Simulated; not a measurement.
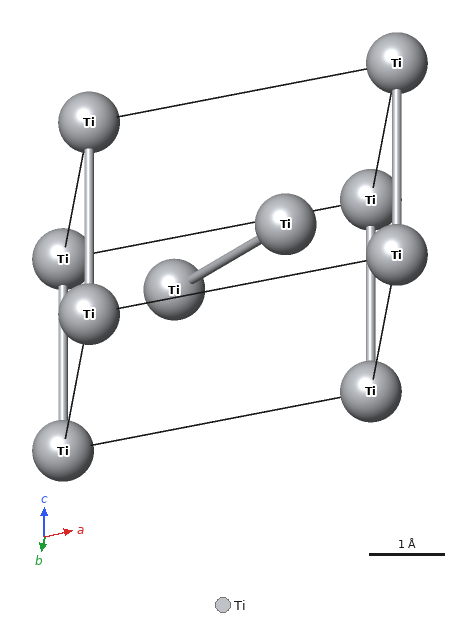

Fig. 1: The structure (ball-and-stick view of the cell of the calculation, seen at an oblique angle).

## Ti: single-point calculation

The run: single-point calculation of Ti (3 atoms in the cell). Method and program: DFT PBE, scalar-relativistic, plane waves, PAW, no spin polarisation.

The structure derives from an entry of the Crystallography Open Database.

### Input file
```yaml
crystal:
  lattice:
    - [4.6, 0.0, 0.0]
    - [-2.3, 3.9837168574, 0.0]
    - [0.0, 0.0, 2.82]
  atoms:
    - { symbol: Ti, position: [0.0, 0.0, 0.0] }
    - { symbol: Ti, position: [0.3333333333, 0.6666666667, 0.5] }
    - { symbol: Ti, position: [0.6666666667, 0.3333333333, 0.5] }
basis:
  ecutwfc: 420
kpoints:
  mp_grid: { grid: [6, 6, 6] }
hamiltonian:
  xc: pbe
scf:
  occupations: { method: gaussian, width: 0.1 }
output:
  forces: true
  stress: true
  eigenvalues: true
```

Run as:
```bash
dft run input.yaml --threads 1 --pin off --max-ram 2560MiB --backend cpu --events-out ev --progress --plain --runs-dir out
```

### Output
```
Engine: dft, aarch64-unknown-linux-gnu
Pseudopotentials: kind: paw
Pseudopotential: Ti, paw, valence charge 12, recommended cutoff 420 eV (normal), Ti.paw
Functional definition: PBE
  parameter kappa = 0.804
  parameter beta = 0.06672455060314922
  exchange = pbe_x(kappa = kappa, mu = beta*pi^2/3)
  correlation = pbe_c(beta = beta)
Crystal: 3 atoms, lattice volume = 51.677 Å³
Basis set: ecut = 420 eV, 987 PW (Γ), exchange–correlation on 64×64×40 points (8 copies of the dense FFT grid, shifted against one another)
Bands: 22, of which v1, the nominal top of the filled ones, is band 18 counted from 1 (17 counted from 0)
Symmetry: 24 space group operations
Space group: P6/mmm (ITA 191), of the structure as read, at distance tolerance 3.7e-5 Å
k-points: 28 of 216
Non-local potential: Ti, projectors of the file, l = 0: 3, l = 1: 2, l = 2: 3, l = 3: 1
PAW form: soft (Blöchl's): semilocal exchange-correlation on the pseudo side does not see the compensation charge
PAW one-centre angular grid: Ti, 590 points (default); XC on 64 Gauss nodes
Initial density: superposition of atomic densities (neutral atoms: chi_scale 0, normalization atom), corrected by the library's trained network
Initial wavefunctions: pseudopotential atomic-orbital guess
Functional: x = pbe(κ = 0.804, μ = 0.2195149727645171), c = pbe(β = 0.06672455060314922)
SCF iter   1: F=—  HF=-7499.038377 eV  |F-HF|=—  |Δ(HF+E_count)|=         —  Δρ=1.13e-2  dr2=9.16e-2  ethr=1.77e-3  ⟨swp⟩=4.0  Hψ=2116  notcnv=0
preconditioner: auto → none  [insulator: Δε(μ)=0.103 eV  Ē_g=2.450 eV  σ=0.100 eV  W_gap=0.51  n_scr=8 (ndim 8)  ℏωp=17.9 eV  f_vac=0.000  D(μ)=2.34/eV (n_scr^D=26)  ε∞_Penn≈54.4]
SCF iter   2: F=—  HF=-7499.025078 eV  |F-HF|=—  |Δ(HF+E_count)|=   1.33e-2  Δρ=3.29e-3  dr2=7.76e-3  ethr=2.54e-4  ⟨swp⟩=1.9  Hψ=920  notcnv=0
SCF iter   3: F=—  HF=-7499.024724 eV  |F-HF|=—  |Δ(HF+E_count)|=   3.54e-4  Δρ=5.60e-4  dr2=7.95e-5  ethr=2.16e-5  ⟨swp⟩=2.0  Hψ=714  notcnv=0
SCF iter   4: F=—  HF=-7499.024709 eV  |F-HF|=—  |Δ(HF+E_count)|=   1.56e-5  Δρ=2.29e-4  dr2=1.08e-5  ethr=2.21e-7  ⟨swp⟩=2.4  Hψ=939  notcnv=0
SCF iter   5: F=—  HF=-7499.024717 eV  |F-HF|=—  |Δ(HF+E_count)|=   8.39e-6  Δρ=2.46e-5  dr2=2.91e-7  ethr=3.00e-8  ⟨swp⟩=2.2  Hψ=893  notcnv=0
SCF iter   6: F=-7499.024717 eV  HF=-7499.024717 eV  |F-HF|=2.22e-8  |Δ(HF+E_count)|=   8.89e-8  Δρ=6.29e-6  dr2=2.73e-8  ethr=2.78e-10  ⟨swp⟩=5.1  Hψ=2334  notcnv=0
SCF 1 converged in 6 iterations: F = -7499.024717 eV  dr2 = 2.73e-8
  greatest PAW one-centre occupation: 0.999 electrons in one spin orbital (limit 2), on the Ti atom at site 0 (counted from 0), in its partial waves of l = 0
```

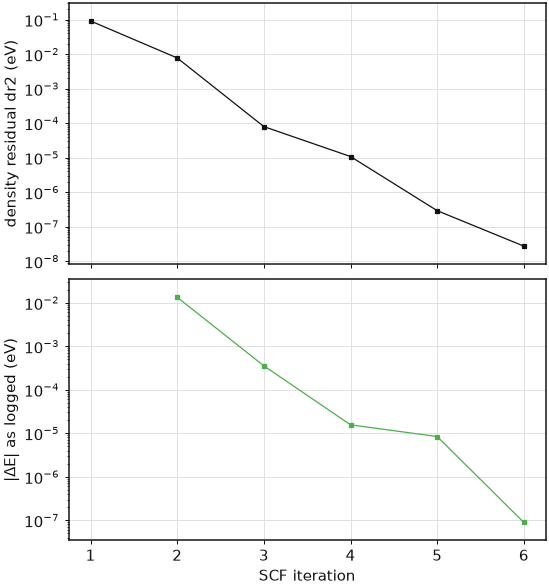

Fig. 2: Convergence of the self-consistent field: density residual dr2 and size of the energy change against the SCF iteration. The residual falls at every step.

```
SCF converged after 6 iterations
Free energy (F): -7499.024717 eV
Harris-Foulkes:  -7499.024717 eV  (|F-HF|=2.22e-8)
Internal energy: -7499.011584 eV  (E = F + TS)
E sigma→0 (E₀):  -7499.018151 eV
Entropy (-TS):   -0.013133 eV (-4.378 meV/atom)
Fermi energy:    13.355333 eV
--- Per-component energies (eV) ---
  E_band       = -469.509079
  E_kinetic    = 817.406367
  E_local      = -2433.106420  (includes V_loc(G=0)·N_el)
  E_nonlocal   = 24.295718
  E_hartree    = 1000.365529
  E_xc         = -292.542824
  E_vxc        = -366.008572  (∫ρ·V_xc dr)
  E_paw        = -3142.870677  (= ΣΔE_a)
  E_vpaw       = -512.829550  (= ΣTr[D̂ρ^β])
  E_aug_tail   = 0.000370  (compensation charges beyond the density's cutoff)
  E_ewald      = -3472.559648
  E_smearing   = -0.013133  (= −TS)
  E_closure    = -0.000000  (closes the sum)
  Σ components = -7499.024717   (vs F -7499.024717, Δ=0.00e0)
--- Forces (eV/Å), atoms counted from 1 ---
  atom   1  Ti     0.00000000     0.00000000     0.00000000
  atom   2  Ti     0.00000000     0.00000000     0.00000000
  atom   3  Ti     0.00000000    -0.00000000     0.00000000
  max |Σ_I F_I| component: 1.85e-17 eV/Å
--- Stress (GPa, compression-positive) ---
       -0.862939       0.000000       0.000000
       -0.000000      -0.862939       0.000000
        0.000000       0.000000       0.620270
  P = ⅓ Tr σ = -0.3685 GPa (-3.685 kbar)
--- Band table (eV; the first three rows and the last of 28) ---
  k-point 0: bands = ["-43.4796", "-43.2199", "-43.0636", "-19.8027", "-19.8027", "-19.6881", "-19.6881", "-19.4119", "-19.2214", "-19.1436", "-19.1186", "-19.1186", "7.3223", "11.4656", "12.6658", "12.6658", "12.7567", "12.7567", "13.3106", "14.0087", "14.6593", "14.6593"]
  k-point 1: bands = ["-43.4624", "-43.2083", "-43.0499", "-19.7781", "-19.7781", "-19.6723", "-19.6723", "-19.5209", "-19.3524", "-19.2540", "-19.1197", "-19.1197", "7.9394", "11.9140", "12.3033", "12.3033", "12.4949", "12.4949", "14.1234", "14.5488", "14.5597", "14.5597"]
  k-point 2: bands = ["-43.4275", "-43.1851", "-43.0222", "-19.7305", "-19.7270", "-19.7270", "-19.6405", "-19.6405", "-19.6124", "-19.4704", "-19.1237", "-19.1237", "9.5401", "11.6329", "11.6329", "12.0095", "12.0095", "12.4288", "14.5862", "14.5862", "14.6555", "14.6555"]
  k-point 27: bands = ["-43.4097", "-43.0914", "-43.0914", "-19.9476", "-19.8062", "-19.8062", "-19.5714", "-19.5548", "-19.5548", "-19.3776", "-19.3776", "-19.0555", "10.7749", "11.9645", "11.9645", "12.2829", "12.2829", "12.4827", "14.0515", "14.0515", "14.1786", "14.1786"]
```

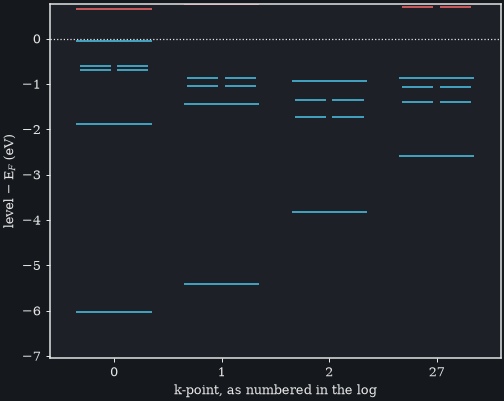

Fig. 3: Kohn–Sham levels near the Fermi level (dotted) at the few k-points that the log prints; levels within 0.02 eV of each other stand side by side. The system is metallic on the full mesh.

### Key numbers

```csv
quantity,value
outcome,converged
space group (tolerance 0.01 Å),P6/mmm (191)
electrons treated,36
free energy,−7499.0247 eV
Fermi energy,13.355 eV
gap on the k-point mesh,none (metallic)
pressure,−0.37 GPa
largest force (length of the vector),under 0.001 eV/Å
hardware,"1 thread of Arm Neoverse V2, 24 GiB of memory available, shared host"
wall time,2.2 s
peak memory,0.31 GiB
```
